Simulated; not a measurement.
# Lattice dynamics of Mg (P6_3/mmc, 2 atoms in the cell)

How does Mg (P6_3/mmc, 2 atoms in the cell) vibrate, and is this structure a minimum?

Method: DFT PBEsol, scalar-relativistic, plane waves, PAW; PAW set soft_1.

### 1. Set-up

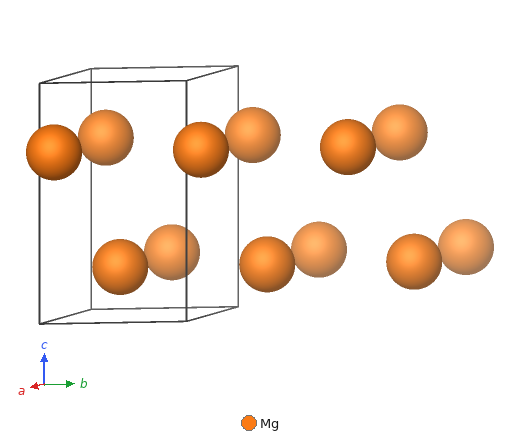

The cell as given, slightly off an axis (magnesium orange). 2×3×1 cells are drawn.

### 2. Bringing the structure to rest

Harmonic phonons are second derivatives at a point where the forces vanish, and they are wanted at zero stress, so atoms and cell are relaxed first.

Contents of input.yaml:

```yaml
crystal:
  lattice:
    - [3.2093, 0.0, 0.0]
    - [-1.60465, 2.7793353284, 0.0]
    - [0.0, 0.0, 5.2103]
  atoms:
    - { symbol: Mg, position: [0.3333333333, 0.6666666667, 0.25] }
    - { symbol: Mg, position: [0.6666666667, 0.3333333333, 0.75] }
kpoints:
  mp_grid: { grid: [18, 18, 10] }
hamiltonian:
  xc: pbesol
  pseudopotentials: { kind: paw, paw: { folder: soft_1 }, xc_functional: pbe }
scf:
  occupations: { method: gaussian, width: 0.1 }
output:
  forces: true
  stress: true
  eigenvalues: true
relax:
  adjacent_minimum: "off"
  f_tol: 0.005
  max_steps: 80
  cell: { stress_tol: 0.05 }
```

Launch:

```console
$ dft run input.yaml --threads 8 --pin off --max-ram 15360MiB --backend cpu --events-out ev --progress --plain --runs-dir out
```

Numbers of over 12 decimals in the logs are rounded to 6 here.

The program printed:

```text
Engine: dft, aarch64-unknown-linux-gnu
Pseudopotentials: kind: paw
Pseudopotential: Mg, paw, valence charge 10, recommended cutoff 420 eV (normal), soft_1/Mg.paw
Functional definition: PBEsol
  exchange = pbesol_x
  correlation = pbesol_c
Crystal: 2 atoms, lattice volume = 46.474 Å³
Basis set: ecut = 420 eV, 941 PW (Γ), exchange–correlation on 48×48×72 points (8 copies of the dense FFT grid, shifted against one another)
Bands: 14, of which v1, the nominal top of the filled ones, is band 10 counted from 1 (9 counted from 0)
Symmetry: 24 space group operations
Space group: P63/mmc (ITA 194), of the structure as read, at distance tolerance 3.6e-5 Å
k-points: 222 of 3240
Non-local potential: Mg, projectors of the file, l = 0: 3, l = 1: 2, l = 2: 1
PAW form: soft (Blöchl's): semilocal exchange-correlation on the pseudo side does not see the compensation charge
PAW frozen core: Mg, regenerated for the run's functional, and the local potential with it (the file was generated under x = pbe(κ = 0.804, μ = 0.219515), c = pbe(β = 0.066725))
PAW one-centre angular grid: Mg, 110 points (default); XC on 64 Gauss nodes
Initial density: superposition of atomic densities (chi_scale 0.1, normalization cell)
Initial wavefunctions: pseudopotential atomic-orbital guess
Functional: x = pbesol(κ = 0.804, μ = 0.123457), c = pbesol(β = 0.046)
SCF iter   1: F=—  HF=-3824.130819 eV  |F-HF|=—  |Δ(HF+E_count)|=         —  Δρ=1.38e-2  dr2=1.19e-1  ethr=3.10e-3  ⟨swp⟩=5.1  Hψ=16072  notcnv=0
preconditioner: auto → none  [metal: Δε(μ)=0.012 eV  Ē_g=6.859 eV  σ=0.100 eV  W_gap=0.07  n_scr=8 (ndim 8)  ℏωp=10.9 eV  f_vac=0.000  D(μ)=0.90/eV (n_scr^D=2)  sad-step TF]
SCF iter   2: F=—  HF=-3824.119367 eV  |F-HF|=—  |Δ(HF+E_count)|=   1.15e-2  Δρ=9.68e-3  dr2=6.04e-2  ethr=5.94e-4  ⟨swp⟩=2.0  Hψ=5504  notcnv=0  defer=3
SCF iter   3: F=—  HF=-3824.101312 eV  |F-HF|=—  |Δ(HF+E_count)|=   1.81e-2  Δρ=1.63e-3  dr2=1.66e-3  ethr=3.02e-4  ⟨swp⟩=2.0  Hψ=3946  notcnv=0  defer=3
SCF iter   4: F=—  HF=-3824.100977 eV  |F-HF|=—  |Δ(HF+E_count)|=   3.35e-4  Δρ=1.20e-4  dr2=2.66e-6  ethr=8.30e-6  ⟨swp⟩=2.7  Hψ=5381  notcnv=0  defer=3
SCF iter   5: F=—  HF=-3824.100983 eV  |F-HF|=—  |Δ(HF+E_count)|=   5.37e-6  Δρ=1.37e-5  dr2=2.48e-8  ethr=5.00e-10  ⟨swp⟩=7.1  Hψ=15614  notcnv=0
SCF iter   6: F=-3824.100983 eV  HF=-3824.100983 eV  |F-HF|=1.42e-9  |Δ(HF+E_count)|=   2.34e-8  Δρ=2.27e-6  dr2=7.85e-10  ethr=1.24e-10  ⟨swp⟩=1.3  Hψ=9393  notcnv=0
SCF 1 converged in 6 iterations: F = -3824.100983 eV  dr2 = 7.85e-10
  greatest PAW one-centre occupation: 1.000 electrons in one spin orbital (limit 2), on the Mg atom at site 1 (counted from 0), in its partial waves of l = 0
relax step   1: F+E_penalty+E_count = -3824.10098276 eV  Δ(F+E_penalty+E_count) = +0.000e0 eV  max|allowed force component| = 3.701e-17 eV/Å  Δτ_max = 0.0000 Å  P = -1.130 GPa  Ω = 46.474 Å³  (6 SCF iters, dr2 threshold 1.00e-7 eV, accepted)
Crystal: 2 atoms, lattice volume = 45.294 Å³
Basis set: ecut = 420 eV, 881 PW (Γ), exchange–correlation on 48×48×72 points (8 copies of the dense FFT grid, shifted against one another)
Initial density: handed on by an earlier stage of this run
Initial wavefunctions: those handed on with the density
iter 1 solved again at ethr=1.53e-7 eV; its pass at ethr=3.10e-3 eV (dr2=3.05e-5 eV) is discarded
SCF iter   1: F=—  HF=-3824.106222 eV  |F-HF|=—  |Δ(HF+E_count)|=         —  Δρ=2.61e-4  dr2=2.88e-5  ethr=1.53e-7  ⟨swp⟩=2.8  Hψ=24679  notcnv=0
preconditioner: auto → none  [metal: Δε(μ)=0.022 eV  Ē_g=6.962 eV  σ=0.100 eV  W_gap=0.12  n_scr=8 (ndim 8)  ℏωp=11.0 eV  f_vac=0.000  D(μ)=0.87/eV (n_scr^D=2)]
SCF iter   2: F=—  HF=-3824.106189 eV  |F-HF|=—  |Δ(HF+E_count)|=   3.32e-5  Δρ=1.28e-4  dr2=6.47e-6  ethr=1.44e-7  ⟨swp⟩=1.0  Hψ=3108  notcnv=0
SCF iter   3: F=-3824.106180 eV  HF=-3824.106180 eV  |F-HF|=6.17e-9  |Δ(HF+E_count)|=   9.05e-6  Δρ=1.42e-6  dr2=6.53e-10  ethr=1.00e-9  ⟨swp⟩=4.7  Hψ=16243  notcnv=0
SCF 2 converged in 3 iterations: F = -3824.106180 eV  dr2 = 6.53e-10
relax step   2: F+E_penalty+E_count = -3824.10617993 eV  Δ(F+E_penalty+E_count) = -5.197e-3 eV  max|allowed force component| = 4.857e-17 eV/Å  Δτ_max = 0.0000 Å  P = -0.242 GPa  Ω = 45.294 Å³  energy of the carried Pulay correction = +3.845e-5 eV  (3 SCF iters, dr2 threshold 2.00e-7 eV, accepted)
Crystal: 2 atoms, lattice volume = 44.981 Å³
iter 1 solved again at ethr=1.12e-8 eV; its pass at ethr=3.10e-3 eV (dr2=2.24e-6 eV) is discarded
SCF iter   1: F=—  HF=-3824.106440 eV  |F-HF|=—  |Δ(HF+E_count)|=         —  Δρ=7.92e-5  dr2=2.84e-6  ethr=1.12e-8  ⟨swp⟩=3.1  Hψ=23597  notcnv=0
preconditioner: auto → none  [metal: Δε(μ)=0.017 eV  Ē_g=6.991 eV  σ=0.100 eV  W_gap=0.10  n_scr=8 (ndim 8)  ℏωp=11.1 eV  f_vac=0.000  D(μ)=0.86/eV (n_scr^D=2)]
SCF iter   2: F=—  HF=-3824.106431 eV  |F-HF|=—  |Δ(HF+E_count)|=   8.55e-6  Δρ=3.86e-5  dr2=6.25e-7  ethr=1.12e-8  ⟨swp⟩=1.0  Hψ=3108  notcnv=0
SCF iter   3: F=-3824.106431 eV  HF=-3824.106431 eV  |F-HF|=5.22e-10  |Δ(HF+E_count)|=   7.75e-7  Δρ=6.41e-7  dr2=1.56e-10  ethr=1.00e-9  ⟨swp⟩=5.1  Hψ=13593  notcnv=0
SCF 3 converged in 3 iterations: F = -3824.106431 eV  dr2 = 1.56e-10
relax step   3: F+E_penalty+E_count = -3824.10643071 eV  Δ(F+E_penalty+E_count) = -2.508e-4 eV  max|allowed force component| = 2.313e-18 eV/Å  Δτ_max = 0.0000 Å  P = +0.014 GPa  Ω = 44.981 Å³  energy of the carried Pulay correction = +4.890e-5 eV  (3 SCF iters, dr2 threshold 2.00e-7 eV, accepted)
Initial wavefunctions: pseudopotential atomic-orbital guess (no wavefunctions were taken with the density)
iter 1 solved again at ethr=1.55e-8 eV; its pass at ethr=3.10e-3 eV (dr2=3.10e-6 eV) is discarded
SCF iter   1: F=—  HF=-3824.106384 eV  |F-HF|=—  |Δ(HF+E_count)|=         —  Δρ=1.10e-5  dr2=8.75e-9  ethr=1.55e-8  ⟨swp⟩=3.5  Hψ=25998  notcnv=0
SCF iter   2: F=—  HF=-3824.106378 eV  |F-HF|=—  |Δ(HF+E_count)|=   6.01e-6  Δρ=4.39e-6  dr2=1.14e-9  ethr=4.37e-11  ⟨swp⟩=2.0  Hψ=5361  notcnv=0
SCF iter   3: F=—  HF=-3824.106378 eV  |F-HF|=—  |Δ(HF+E_count)|=   2.64e-9  Δρ=9.83e-7  dr2=6.17e-11  ethr=5.71e-12  ⟨swp⟩=2.0  Hψ=5208  notcnv=0
SCF iter   4: F=-3824.106378 eV  HF=-3824.106378 eV  |F-HF|=2.27e-12  |Δ(HF+E_count)|=  2.58e-10  Δρ=7.02e-8  dr2=7.29e-13  ethr=1.00e-12  ⟨swp⟩=6.4  Hψ=12724  notcnv=0
SCF 4 converged in 4 iterations: F = -3824.106378 eV  dr2 = 7.29e-13
relax step   4: F+E_penalty+E_count = -3824.10637839 eV  Δ(F+E_penalty+E_count) = +5.232e-5 eV  max|allowed force component| = 4.626e-18 eV/Å  Δτ_max = 0.0000 Å  P = +0.015 GPa  Ω = 44.981 Å³  stress off target by 2.42e-2 GPa  SCF on the basis re-selected at this cell (its energy is not comparable with the rows above)  (4 SCF iters)
basis re-selected at this cell: Δ(F+E_penalty+E_count) = +5.232e-5 eV, ΔP = +0.001 GPa vs the last step (what re-selecting the basis moved, of the pressure what is left beyond the Pulay correction that the steps carried, after the strain that the cell walked since its last selection, with what the two solves' SCF thresholds leave and, on support functions, any second-order correction that the steps lacked; it is no m [...]
SCF converged after 4 iterations
Free energy (F): -3824.106378 eV
Harris-Foulkes:  -3824.106378 eV  (|F-HF|=2.27e-12)
Internal energy: -3824.102094 eV  (E = F + TS)
E sigma→0 (E₀):  -3824.104236 eV
Entropy (-TS):   -0.004284 eV (-2.142 meV/atom)
Fermi energy:    5.720476 eV
--- Per-component energies (eV) ---
  E_band       = -709.621550
  E_kinetic    = 138.596018
  E_local      = -3411.694073  (includes V_loc(G=0)·N_el)
  E_nonlocal   = 391.942123
  E_hartree    = 1161.828310
  E_xc         = -51.504105
  E_vxc        = -66.746571  (∫ρ·V_xc dr)
  E_paw        = -580.049459  (= ΣΔE_a)
  E_vpaw       = -85.375366  (= ΣTr[D̂ρ^β])
  E_aug_tail   = -0.000291  (compensation charges beyond the density's cutoff)
  E_ewald      = -1473.338342
  E_core_change = 0.117725  (= ΣΔE_core)
  E_smearing   = -0.004284  (= −TS)
  E_closure    = -0.000000  (closes the sum)
  Σ components = -3824.106378   (vs F -3824.106378, Δ=0.00e0)
--- Forces (eV/Å), atoms counted from 1 ---
  atom   1  Mg     0.00000000     0.00000000     0.00000000
  atom   2  Mg    -0.00000000     0.00000000     0.00000000
  max |Σ_I F_I| component: 4.63e-18 eV/Å
--- Stress (GPa, compression-positive) ---
        0.024239      -0.000000       0.000000
       -0.000000       0.024239       0.000000
        0.000000       0.000000      -0.003914
  P = ⅓ Tr σ = 0.0149 GPa (0.149 kbar)
--- Band table (eV; the first three rows and the last of 222) ---
  k-point 0: bands = [... 6 lower, -36.8113, -36.8113, -1.2832, 4.0337, 4.5209, 16.7410, 16.7410, 16.8928]
  k-point 1: bands = [... 6 lower, -36.8114, -36.8114, -1.2260, 3.2177, 5.4350, 16.7856, 16.7856, 16.9304]
  k-point 2: bands = [... 6 lower, -36.8118, -36.8118, -1.0546, 2.2989, 6.6480, 15.6954, 16.9162, 16.9162]
  k-point 221: bands = [... 6 lower, -36.8190, -36.8190, 5.9222, 5.9222, 6.3871, 6.3871, 7.3216, 7.3216]
--- Relaxed structure (3 steps of the walk, 3 accepted, 1 SCFs on fresh bases) ---
  F+E_penalty+E_count = -3824.10637839 eV   max|allowed force component| = 4.626e-18 eV/Å   (the final SCF, on the basis selected at the relaxed cell)
  cell:  # Å, volume = 44.9807 Å³
    - [3.177683, 0.0, 0.0]
    - [-1.588841, 2.751954, 0.0]
    - [0.0, 0.0, 5.143683]
  atoms:
    - { symbol: Mg, position: [0.333333, 0.666667, 0.250000] }
    - { symbol: Mg, position: [0.666667, 0.333333, 0.75] }
```

Run time: 3.6 s. Hardware: 8 threads of Arm Neoverse V1, shared host; peak memory 0.45 GiB; 25 s of CPU time.

Relaxation path:

| step | energy less that of the first step (eV) | largest force component (eV/Å) | pressure (GPa) | volume (Å³) |
| --- | --- | --- | --- | --- |
| 1 | 0.0000 | 0.0000 | -1.13 | 46.47 |
| 2 | -0.0052 | 0.0000 | -0.24 | 45.29 |
| 3 | -0.0054 | 0.0000 | 0.01 | 44.98 |
| 4* | -0.0054 | 0.0000 | 0.01 | 44.98 |

Relaxation steps marked * repeat the geometry before them on a plane-wave basis chosen anew for their cell, so energy and pressure can jump there.

Forces are held to the 24 operations that the run works with; a distortion that breaks them can't arise in this run.

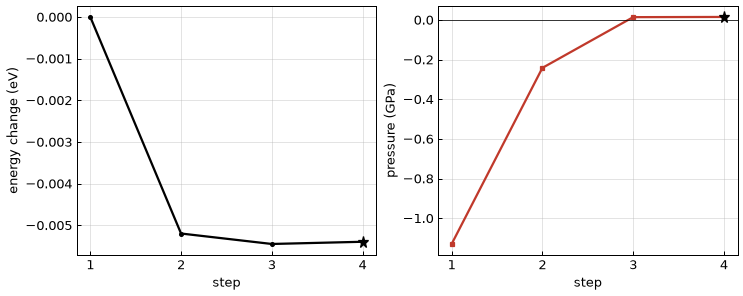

Energy and pressure along the relaxation. Stars mark steps on a basis chosen anew.

| conventional cell, symmetrised | before | after | change |
| --- | --- | --- | --- |
| a (Å) | 3.209 | 3.178 | -1.0 % |
| b (Å) | 3.209 | 3.178 | -1.0 % |
| c (Å) | 5.210 | 5.144 | -1.3 % |
| volume (Å³/atom) | 23.24 | 22.49 | -3.2 % |

Final coordinates:

```xyz
2
Lattice="3.1777 0.0000 0.0000 -1.5888 2.7520 0.0000 0.0000 0.0000 5.1437" Properties=species:S:1:pos:R:3 pbc="T T T"
Mg    0.0000    1.8346    1.2859
Mg    1.5888    0.9173    3.8578
```

Numbers from this step:

```
pressure          : 0.01485 GPa
volume per atom   : 22.49 Å³
gap on the k-mesh : 0 eV
```

In this step the volume went from 23.24 to 22.49 Å³/atom.

### 3. Relaxing to small forces for the phonons

Phonons need a cell at rest on their own settings, so the relaxation is repeated with tight tolerances on forces and stress, using the mesh and the filling of the phonon run that follows.

input.yaml, the sections that differ from step 2:

```yaml
crystal:
  lattice:
    - [3.1776829491, 0.0, 0.0]
    - [-1.5888414745, 2.7519541591, 0.0]
    - [0.0, 0.0, 5.1436825348]
  atoms:
    - { symbol: Mg, position: [0.3333333333, 0.6666666667, 0.25] }
    - { symbol: Mg, position: [0.6666666667, 0.3333333333, 0.75] }
scf:
  occupations: { method: methfessel_paxton, width: 0.2 }
relax:
  adjacent_minimum: "off"
  f_tol: 0.001
  max_steps: 60
  cell: { stress_tol: 0.01 }
# kpoints, hamiltonian, output: as in step 2
```

The program printed:

```text
[...]
Crystal: 2 atoms, lattice volume = 44.981 Å³
Basis set: ecut = 420 eV, 881 PW (Γ), exchange–correlation on 48×48×72 points (8 copies of the dense FFT grid, shifted against one another)
Bands: 14, of which v1, the nominal top of the filled ones, is band 10 counted from 1 (9 counted from 0)
Symmetry: 24 space group operations
[...]
k-points: 222 of 3240
[...]
k-point 221: bands = [... 6 lower, -36.8211, -36.8211, 5.9172, 5.9172, 6.3840, 6.3840, 7.3146, 7.3146]
--- Relaxed structure (3 steps of the walk, 3 accepted, 1 SCFs on fresh bases) ---
[...]
cell:  # Å, volume = 44.9905 Å³
    - [3.179272, -2.8882008848077548e-11, 0]
    - [-1.589636, 2.753331, 0]
    - [0, 0, 5.139662]
  atoms:
    - { symbol: Mg, position: [0.333333, 0.666667, 0.25] }
    - { symbol: Mg, position: [0.666667, 0.333333, 0.75] }
[key lines of the parts left out:]
SCF converged after 4 iterations
Free energy (F): -3824.104363 eV
Fermi energy:    5.721238 eV
P = ⅓ Tr σ = 0.0035 GPa (0.035 kbar)
```

Run time: 3.6 s. Hardware: 8 threads; peak memory 0.45 GiB.

Little changed from the start: no atom moved by 0.005 Å and no cell edge by 0.1 %.

This step gave:

```yaml
pressure: 0.003512 GPa
volume_per_atom: 22.50 Å³
```

The forces vanish by symmetry and the pressure is 0.004 GPa, within the tolerances set. The cell now holds 22.50 Å³/atom.

### 4. Zone-centre response

The zone centre comes first: it holds the modes that light can see, as far as symmetry allows. No field response is asked, since the mesh shows no gap.

input.yaml, the sections that differ from step 3:

```yaml
crystal:
  lattice:
    - [3.1792723024, 0.0, 0.0]
    - [-1.5896361512, 2.7533305795, 0.0]
    - [0.0, 0.0, 5.1396623447]
  atoms:
    - { symbol: Mg, position: [0.3333333333, 0.6666666667, 0.25] }
    - { symbol: Mg, position: [0.6666666667, 0.3333333333, 0.75] }
output:
  eigenvalues: true
phonons:
  method: dfpt
# kpoints, hamiltonian, scf: as in step 3
# relax: removed
```

The program printed:

```text
zone centre: on kpoints.mp_grid the ground state, and the responses unless they are solved on pairs of k-points, stand on 546 of the mesh's 3240 k-points, reduced under 4 symmetry operations, with k and −k counted as one. Each operation leaves every solved displacement unchanged or reverses it
[...]
Crystal: 2 atoms, lattice volume = 44.990 Å³
Basis set: ecut = 420 eV, 881 PW (Γ), exchange–correlation on 48×48×72 points (8 copies of the dense FFT grid, shifted against one another)
Bands: 14, of which v1, the nominal top of the filled ones, is band 10 counted from 1 (9 counted from 0)
Symmetry: 24 space group operations
k-points: 546 of 3240 (irreducible under 4 space group operations, time reversal used)
[...]
SCF iter   1: F=—  HF=-3824.134781 eV  |F-HF|=—  |Δ(HF+E_count)|=         —  Δρ=1.40e-2  dr2=1.17e-1  ethr=3.10e-3  ⟨swp⟩=5.0  Hψ=37786  notcnv=0
[...]
SCF iter   7: F=-3824.104363 eV  HF=-3824.104363 eV  |F-HF|=1.82e-12  |Δ(HF+E_count)|=   1.75e-9  S|Δr|=    0.00e0  Δρ=8.81e-8  dr2=1.70e-12  ethr=1.00e-12  ⟨swp⟩=4.5  Hψ=38680  notcnv=0
SCF 1 converged in 7 iterations: F = -3824.104363 eV  dr2 = 1.70e-12
[...]
DFPT response loops at Γ: preconditioner auto → Kerker (q_TF=auto, 2.383 Å⁻¹) (partly filled bands, converged f_vac=0.000); β = 1.00, the filter's whole step (`scf.mixing.beta` (0.50) is not read by the response loops under this deck's `scf.mixing.preconditioner`; to damp them name `kerker` or `kerker_dos`, under which they read `scf.mixing.beta`, and type it under 1.00, their step now; both keys bind the ground state too); Broyden in place of MSR1
SCF converged after 7 iterations
[...]
Free energy (F): -3824.104363 eV
[...]
Internal energy: -3824.103365 eV  (E = F + TS)
E sigma→0 (E₀):  -3824.104113 eV
Entropy (-TS):   -0.000998 eV (-0.499 meV/atom)
Fermi energy:    5.721237 eV
[...]
--- Band table (eV; the first three rows and the last of 546) ---
  k-point 0: bands = [... 6 lower, -36.8136, -36.8136, -1.2841, 4.0391, 4.5310, 16.7243, 16.7243, 16.8725]
  k-point 1: bands = [... 6 lower, -36.8137, -36.8137, -1.2268, 3.2234, 5.4449, 16.7690, 16.7690, 16.9102]
  k-point 2: bands = [... 6 lower, -36.8141, -36.8141, -1.0551, 2.3035, 6.6595, 15.7163, 16.8999, 16.8999]
  k-point 545: bands = [... 6 lower, -36.8213, -36.8213, 3.7417, 3.7417, 7.8227, 7.8227, 9.1702, 9.1702]
--- Phonons (Γ-DFPT): 2 representative perturbations + reference, on 546 of 3240 k-points (Σ response iterations 6) ---
  k mesh reduced under 4 symmetry operations, with k and −k counted as one. Each operation leaves every solved displacement unchanged or reverses it
  ASR residual: 7.639e-5 → 0.000e0 eV/Å²; symmetrization residual: 3.482e-13 eV/Å²
  ASR residual per site (eV/Å²): 7.64e-5 7.64e-5
  Γ frequencies (cm⁻¹): 0.00 0.00 0.00 128.33 128.33 254.74
  non-analytic LO–TO correction: not included (Born effective charges unavailable; polar crystals: no LO–TO splitting at Γ)
```

It took 10 s on 8 threads; peak memory 1 GiB; 71 s of CPU time.

This step gave:

| Property | Result |
| --- | --- |
| sum-rule residual before enforcement | 7.64e-5 eV/Å² |
| point group | 6/mmm |
| highest optical mode at the zone centre (no LO-TO term) | 254.7 cm⁻¹ |
| lowest optical zone-centre mode | 128.3 cm⁻¹ |

Patterns of degenerate modes are one choice out of their space. Modes at Γ:

| mode | frequency (cm⁻¹) | symmetry |
| --- | --- | --- |
| 1 | 0.0 | acoustic |
| 2 | 0.0 | acoustic |
| 3 | 0.0 | acoustic |
| 4 | 128.3 | E2g |
| 5 | 128.3 | E2g |
| 6 | 254.7 | B1g |

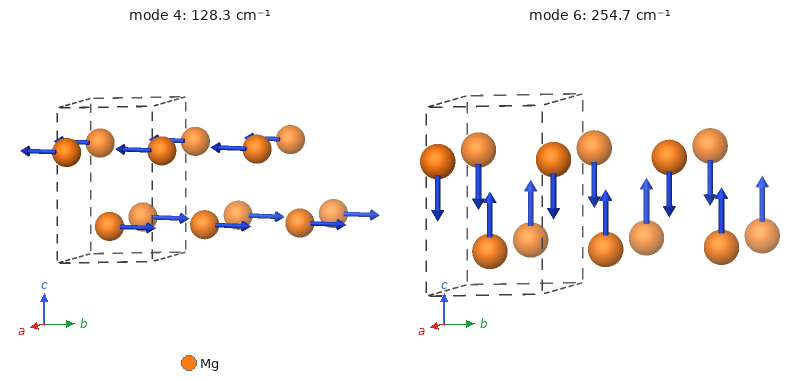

Displacement patterns of modes 4 and 6 at Γ; arrows are exaggerated. 2×3×1 cells are drawn.

Before it was imposed, the acoustic sum rule was missed by 7.6e-5 eV/Å². Small misses are needed for a sound result but don't prove that mesh and cutoff are converged. The lowest optical mode is real, 128 cm⁻¹.

(Continued in part 2 of 2.)

[Logs are printed without paths, hosts, clocks, repeated set-up lines and the standing remarks that a program may print on its own settings, such as how far it seeks lower states.]

[Hosts, paths, dates, database ids (printed as entryN), source tags and the programs' standing remarks are cut or masked in the printed files.]
